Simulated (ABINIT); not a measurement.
# Ag₃SI: electron bands

Ag₃SI in the cubic space group Pm3̄m; a = 4.890 Å. These bands were computed with PBEsol in ABINIT (a plane-wave cutoff of 1007 eV). Dots are the computed points. Zero is the top of the valence band.

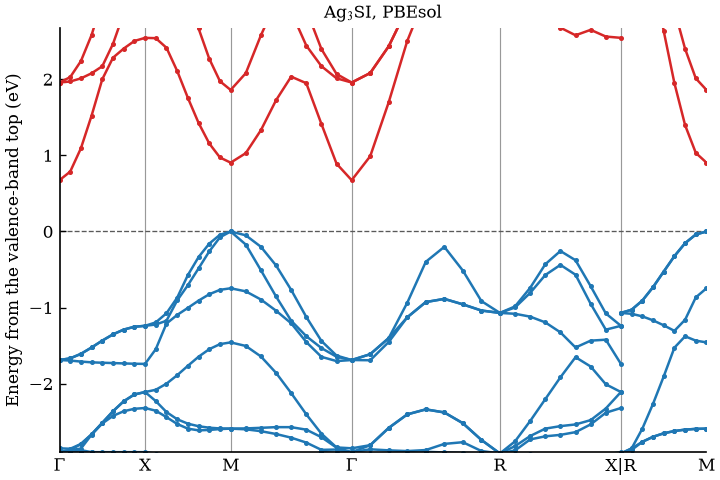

Along this path the valence-band top lies at M and the conduction-band bottom at Γ. The gap between them is 0.67 eV and indirect; the smallest vertical gap is 0.90 eV, at M. No spin–orbit coupling is included, which for I changes the bands noticeably.

| point | highest filled (eV) | lowest empty (eV) | difference (eV) |
| --- | --- | --- | --- |
| Γ | −1.69 | 0.67 | 2.36 |
| X | −1.24 | 2.54 | 3.78 |
| M | 0.00 | 0.90 | 0.90 |
| R | −1.07 | 4.89 | 5.96 |

Some of these levels lie outside the frame of the plot.

Wall times in the study that this comes from, which may hold more runs than are used here (ABINIT, PBEsol, Ag3SI, 5 atoms, cutoff 37 Ha), all on 4 MPI ranks of Intel Xeon 6975P-C (Granite Rapids), shared host:

| run | k-mesh | wall time |
| --- | --- | --- |
| SCF | 4×4×4 | 49 s |
| bands | – | 99 s |

Each time is that of one step. Some steps read the files of earlier runs, which need not all be listed here.
